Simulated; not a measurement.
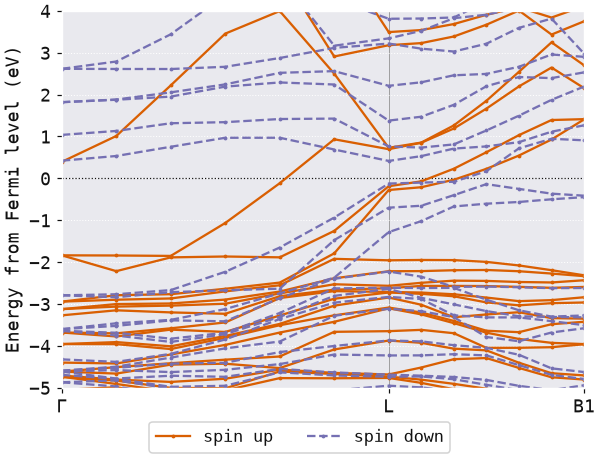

Band structure. Energies are counted from the Fermi level.

Calculation on MnAu$_{3}$, space group R-3m (No. 166), 4 atoms in the primitive cell; a = 3.052 Å, c = 26.325 Å (hexagonal axes).

Method: r2SCAN, all-electron LAPW, collinear spin, ferromagnetic start, no spin-orbit coupling, 10×10×10 k mesh, Fermi-Dirac smearing of 0.05 eV.

**Metal, semiconductor or insulator?**

A metal: bands cross the Fermi level along this path.

**Which levels at B1 lie nearest to the Fermi level?**

At B1 the nearest levels lie 0.41 eV below and 0.91 eV above the Fermi level.

The run ends ferromagnetic, with 4.18 μB a cell. Spin-orbit coupling is left out, which matters for Au. The magnetic state is the one that this start led to; another may lie lower. The cell comes from a database of computed structures, and whether it is the stable form of this composition wasn't checked. Bands are joined in order of energy, so crossings between the computed points show as kinks or gaps. In reduced coordinates of the cell that was run, L is (0.5, 0, 0) and B1 is (0.5, 0.173, −0.173).

The r2SCAN band structure behind this (4 atoms in its input) took 2.2 min (wall time) on 4 threads of Intel Xeon Platinum 8488C (Sapphire Rapids), with a peak memory of 2.6 GiB. The host was shared with other jobs. The program was a development build.
